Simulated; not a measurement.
# P₂H₄ (singlet): RPA-PBE over vertical spin and charge gaps and displaced geometries, cc-pVDZ

How well do these functionals follow the top wave-function level for P₂H₄ (singlet) over vertical spin and charge gaps and displaced geometries?

Method: cc-pVDZ, all electrons in the functionals, frozen cores in the correlation of double hybrids and RPA; program: unnamed code, Gaussian basis.

The runs, in order: RPA-PBE, at charge 0, singlet; charge 0, triplet; charge 1, doublet; displaced geometry v1; displaced geometry v2.

19 further runs of the same task are left out: 3 for a known fault of the program, 8 that didn't finish, 8 set aside as unsound or not needed.

## (1) The system

The geometry is a PBE0/def2-TZVP stationary point (not a proven minimum).

6 atoms, charge 0, spin multiplicity 1.

Atoms are counted from 1 here; the program's logs count them from 0.

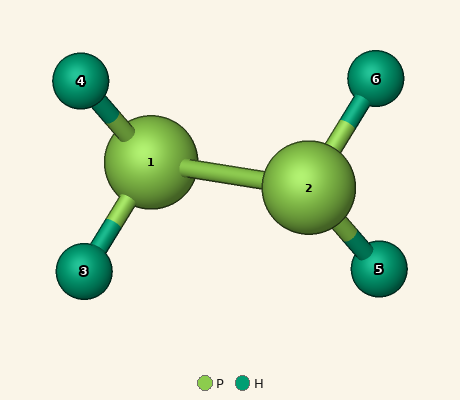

The geometry (phosphorus green, hydrogen teal); atoms are numbered from 1 in the order of the file.

Geometry (Å):

```xyz
6
charge 0, multiplicity 1
P    -0.13192    0.00000    1.10607
P     0.13192    0.00000   -1.10607
H     0.83430   -1.02276    1.31172
H     0.83430    1.02276    1.31172
H    -0.83430   -1.02276   -1.31172
H    -0.83430    1.02276   -1.31172
```

No dispersion term is added.

The geometry shown and the zero of energy belong to the point charge 0, singlet. The yardstick, RCCSDT(Q), and other wave-function levels (R restricted, U unrestricted, valence and pair active spaces) come from earlier runs.

## (2) RPA-PBE, charge 0, singlet

Input file in.yaml:

```yaml
crystal:
  periodic: [false, false, false]
  atoms:
    - {symbol: P, position_ang: [-0.131922, 0.000000, 1.106074]}
    - {symbol: P, position_ang: [0.131922, 0.000000, -1.106074]}
    - {symbol: H, position_ang: [0.834303, -1.022760, 1.311716]}
    - {symbol: H, position_ang: [0.834305, 1.022759, 1.311716]}
    - {symbol: H, position_ang: [-0.834305, -1.022759, -1.311716]}
    - {symbol: H, position_ang: [-0.834303, 1.022760, -1.311716]}
basis:
  gaussian: {orbitals: cc-pVDZ}
hamiltonian: {xc: {name: PBE}}
correlation: {method: rpa, electrons: outside_noble_gas}
```

Run with:

```
dft run in.yaml --threads 1 --pin off --events-out ev --progress --plain --max-ram 2393MiB
```

The program printed:

```text
Functional definition: PBE
  name "PBE"
  cite "Perdew, Burke & Ernzerhof, Phys. Rev. Lett. 77, 3865 (1996) doi:10.1103/PhysRevLett.77.3865"
  parent pbe
  parameter kappa = 0.804
  parameter beta = 0.06672455060314922
  exchange = pbe_x(kappa = kappa, mu = beta*pi^2/3)
  correlation = pbe_c(beta = beta)
556 factors; integrals over basis functions are off by at most 1.2e-3 eV
mean field evaluation 1: about -18632.7208 eV, gradient 1.3e1 eV
mean field evaluation 2: about -18632.7198 eV, gradient 1.3e1 eV
mean field evaluation 4: about -18633.4462 eV, gradient 2.1e0 eV
mean field evaluation 8: about -18633.4610 eV, gradient 1.1e-2 eV
mean field -18633.46102178 eV, -684.7670623371 hartree, gradient 1.3e-6 eV, S^2 0.000000; 0 other end points of the search recorded, 0 dependent functions left out
10 core orbitals not correlated: weight in the atoms' cores, before any rotation towards them, 1.000 or more for the frozen orbitals, at most 0.000 for the correlated occupied ones
reference -18606.39200959 eV, -683.7722944870 hartree; 7, 7 occupied and 39, 39 virtual orbitals, 556 factors
Total energy: -18619.28080727 eV, -684.2459490655 hartree
```

Wall time 2.6 s (1 thread of Intel Xeon at 2.50GHz, shared host).

## (3) RPA-PBE, charge 0, triplet

in.yaml: that of step 2 with these lines changed.

```diff
@@ -11,2 +11,3 @@
   gaussian: {orbitals: cc-pVDZ}
+magnetization: {spin_polarized: true, initial_magnetization: 2}
 hamiltonian: {xc: {name: PBE}}
```

Same command.

The program printed:

```text
Functional definition: PBE
  name "PBE"
  cite "Perdew, Burke & Ernzerhof, Phys. Rev. Lett. 77, 3865 (1996) doi:10.1103/PhysRevLett.77.3865"
  parent pbe
  parameter kappa = 0.804
  parameter beta = 0.06672455060314922
  exchange = pbe_x(kappa = kappa, mu = beta*pi^2/3)
  correlation = pbe_c(beta = beta)
556 factors; integrals over basis functions are off by at most 1.2e-3 eV
mean field evaluation 1: about -18628.0708 eV, gradient 1.1e1 eV
mean field evaluation 2: about -18628.0701 eV, gradient 1.1e1 eV
mean field evaluation 4: about -18629.0346 eV, gradient 1.8e0 eV
mean field evaluation 8: about -18629.0587 eV, gradient 2.6e-2 eV
mean field evaluation 16: about -18628.0016 eV, gradient 4.1e0 eV
mean field evaluation 32: about -18627.8167 eV, gradient 2.8e-6 eV
mean field evaluation 64: about -18627.7898 eV, gradient 2.4e-1 eV
mean field evaluation 96: about -18626.7449 eV, gradient 1.1e1 eV
mean field -18629.05867828 eV, -684.6052791974 hartree, gradient 7.3e-6 eV, S^2 2.004458; 10 other end points of the search recorded, 0 dependent functions left out
10 core orbitals not correlated: weight in the atoms' cores, before any rotation towards them, 1.000 or more for the frozen orbitals, at most 0.000 for the correlated occupied ones
reference -18601.76952480 eV, -683.6024213041 hartree; 8, 6 occupied and 38, 40 virtual orbitals, 556 factors
Total energy: -18614.57461769 eV, -684.0729997883 hartree
```

It took 19 s on 1 thread of Intel Xeon at 2.50GHz, shared host.

From the report: ⟨S²⟩ of the determinant 2.004 (pure triplet: 2.00).

From charge 0, singlet: +4.706 eV.

## (4) RPA-PBE, charge 1, doublet

in.yaml: that of step 3 with these lines changed.

```diff
@@ -11,3 +11,4 @@
   gaussian: {orbitals: cc-pVDZ}
-magnetization: {spin_polarized: true, initial_magnetization: 2}
+total_charge: 1
+magnetization: {spin_polarized: true, initial_magnetization: 1}
 hamiltonian: {xc: {name: PBE}}
```

Launched as before.

The program printed:

```text
Functional definition: PBE
  name "PBE"
  cite "Perdew, Burke & Ernzerhof, Phys. Rev. Lett. 77, 3865 (1996) doi:10.1103/PhysRevLett.77.3865"
  parent pbe
  parameter kappa = 0.804
  parameter beta = 0.06672455060314922
  exchange = pbe_x(kappa = kappa, mu = beta*pi^2/3)
  correlation = pbe_c(beta = beta)
556 factors; integrals over basis functions are off by at most 1.2e-3 eV
mean field evaluation 1: about -18622.7194 eV, gradient 1.6e1 eV
mean field evaluation 2: about -18622.7176 eV, gradient 1.6e1 eV
mean field evaluation 4: about -18624.5536 eV, gradient 2.0e0 eV
mean field evaluation 8: about -18624.5853 eV, gradient 2.7e-2 eV
mean field evaluation 16: about -18620.5423 eV, gradient 1.2e1 eV
mean field -18624.58528571 eV, -684.4408850526 hartree, gradient 5.8e-6 eV, S^2 0.755025; 0 other end points of the search recorded, 0 dependent functions left out
10 core orbitals not correlated: weight in the atoms' cores, before any rotation towards them, 1.000 or more for the frozen orbitals, at most 0.000 for the correlated occupied ones
reference -18597.90433563 eV, -683.4603782219 hartree; 7, 6 occupied and 39, 40 virtual orbitals, 556 factors
Total energy: -18610.31007874 eV, -683.9162808723 hartree
```

Run time: 3.5 s. Hardware: 1 thread of Intel Xeon at 2.50GHz, shared host.

From the report: ⟨S²⟩ of the determinant 0.755 (pure doublet: 0.75).

From charge 0, singlet: +8.971 eV.

## (5) RPA-PBE, displaced geometry v1

Input file in.yaml:

```yaml
crystal:
  periodic: [false, false, false]
  atoms:
    - {symbol: P, position_ang: [-0.129379, 0.007524, 1.114235]}
    - {symbol: P, position_ang: [0.133632, -0.008619, -1.109067]}
    - {symbol: H, position_ang: [0.883977, -0.972069, 1.266110]}
    - {symbol: H, position_ang: [0.781202, 1.010636, 1.295913]}
    - {symbol: H, position_ang: [-0.929792, -1.018703, -1.379009]}
    - {symbol: H, position_ang: [-0.866080, 1.013797, -1.341824]}
basis:
  gaussian: {orbitals: cc-pVDZ}
hamiltonian: {xc: {name: PBE}}
correlation: {method: rpa, electrons: outside_noble_gas}
```

Launched as before.

The program printed:

```text
Functional definition: PBE
  name "PBE"
  cite "Perdew, Burke & Ernzerhof, Phys. Rev. Lett. 77, 3865 (1996) doi:10.1103/PhysRevLett.77.3865"
  parent pbe
  parameter kappa = 0.804
  parameter beta = 0.06672455060314922
  exchange = pbe_x(kappa = kappa, mu = beta*pi^2/3)
  correlation = pbe_c(beta = beta)
557 factors; integrals over basis functions are off by at most 1.2e-3 eV
mean field evaluation 1: about -18632.6396 eV, gradient 1.3e1 eV
mean field evaluation 2: about -18632.6374 eV, gradient 1.3e1 eV
mean field evaluation 4: about -18633.3654 eV, gradient 2.1e0 eV
mean field evaluation 8: about -18633.3815 eV, gradient 2.5e-2 eV
mean field evaluation 16: about -18633.3815 eV, gradient 2.1e-6 eV
mean field -18633.38148991 eV, -684.7641395945 hartree, gradient 2.1e-6 eV, S^2 0.000000; 0 other end points of the search recorded, 0 dependent functions left out
10 core orbitals not correlated: weight in the atoms' cores, before any rotation towards them, 1.000 or more for the frozen orbitals, at most 0.000 for the correlated occupied ones
reference -18606.25401896 eV, -683.7672234248 hartree; 7, 7 occupied and 39, 39 virtual orbitals, 557 factors
Total energy: -18619.18799379 eV, -684.2425382328 hartree
```

Wall time 3 s (1 thread of Intel Xeon at 2.50GHz, shared host).

From charge 0, singlet: +0.093 eV.

## (6) RPA-PBE, displaced geometry v2

Input file in.yaml:

```yaml
crystal:
  periodic: [false, false, false]
  atoms:
    - {symbol: P, position_ang: [-0.051829, 0.000347, 1.102442]}
    - {symbol: P, position_ang: [0.047140, 0.008720, -1.098113]}
    - {symbol: H, position_ang: [0.826142, -1.046463, 1.311497]}
    - {symbol: H, position_ang: [0.909252, 0.943786, 1.329711]}
    - {symbol: H, position_ang: [-0.862416, -1.120865, -1.396604]}
    - {symbol: H, position_ang: [-0.728884, 0.944917, -1.377638]}
basis:
  gaussian: {orbitals: cc-pVDZ}
hamiltonian: {xc: {name: PBE}}
correlation: {method: rpa, electrons: outside_noble_gas}
```

Same command.

The program printed:

```text
Functional definition: PBE
  name "PBE"
  cite "Perdew, Burke & Ernzerhof, Phys. Rev. Lett. 77, 3865 (1996) doi:10.1103/PhysRevLett.77.3865"
  parent pbe
  parameter kappa = 0.804
  parameter beta = 0.06672455060314922
  exchange = pbe_x(kappa = kappa, mu = beta*pi^2/3)
  correlation = pbe_c(beta = beta)
557 factors; integrals over basis functions are off by at most 1.2e-3 eV
mean field evaluation 1: about -18631.8429 eV, gradient 1.4e1 eV
mean field evaluation 2: about -18631.8405 eV, gradient 1.4e1 eV
mean field evaluation 4: about -18632.6678 eV, gradient 2.6e0 eV
mean field evaluation 8: about -18632.6919 eV, gradient 3.4e-2 eV
mean field evaluation 16: about -18632.6919 eV, gradient 5.9e-6 eV
mean field -18632.69185655 eV, -684.7387960361 hartree, gradient 5.9e-6 eV, S^2 0.000000; 0 other end points of the search recorded, 0 dependent functions left out
10 core orbitals not correlated: weight in the atoms' cores, before any rotation towards them, 1.000 or more for the frozen orbitals, at most 0.000 for the correlated occupied ones
reference -18605.82020192 eV, -683.7512809425 hartree; 7, 7 occupied and 39, 39 virtual orbitals, 557 factors
Total energy: -18618.55012136 eV, -684.2190968534 hartree
```

Wall time 2.7 s (1 thread of Intel Xeon at 2.50GHz, shared host).

From charge 0, singlet: +0.731 eV.

## (7) The comparison

The yardstick is RCCSDT(Q), where the cluster series has nearly closed. It comes from earlier runs at the same points. Energies in eV, counted from charge 0, singlet; blanks weren't run or aren't comparable.

| level | singlet to triplet | ionisation to the doublet cation | displacement v1 | displacement v2 |
| --- | --- | --- | --- | --- |
| RCCSDT(Q) | 4.734 | 8.884 | 0.099 | 0.696 |
| RPA-PBE | 4.706 | 8.971 | 0.093 | 0.731 |

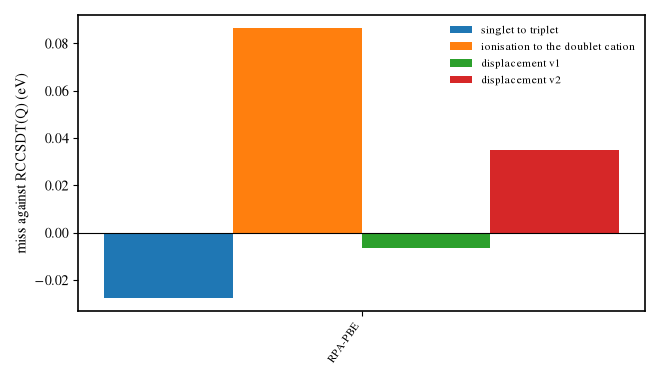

Misses of the gaps against RCCSDT(Q).

Largest miss and mean time a point (RCCSDT(Q) took 3.3 min a point; shared hosts):

| level | largest miss (eV) | where | time a point |
| --- | --- | --- | --- |
| RPA-PBE | +0.086 | ionisation to the doublet cation | 6.1 s |

## (8) Outcome

| quantity | value |
| --- | --- |
| singlet to triplet, RCCSDT(Q) | 4.734 eV |
| ionisation to the doublet cation, RCCSDT(Q) | 8.884 eV |
| displacement v1, RCCSDT(Q) | 0.099 eV |
| displacement v2, RCCSDT(Q) | 0.696 eV |
| largest miss, RPA-PBE | +0.086 eV (ionisation to the doublet cation) |

In words: RPA-PBE strays by up to 0.086 eV, at ionisation to the doublet cation. Functionals and the yardstick converge differently with the basis, so part of each miss in cc-pVDZ is the basis.
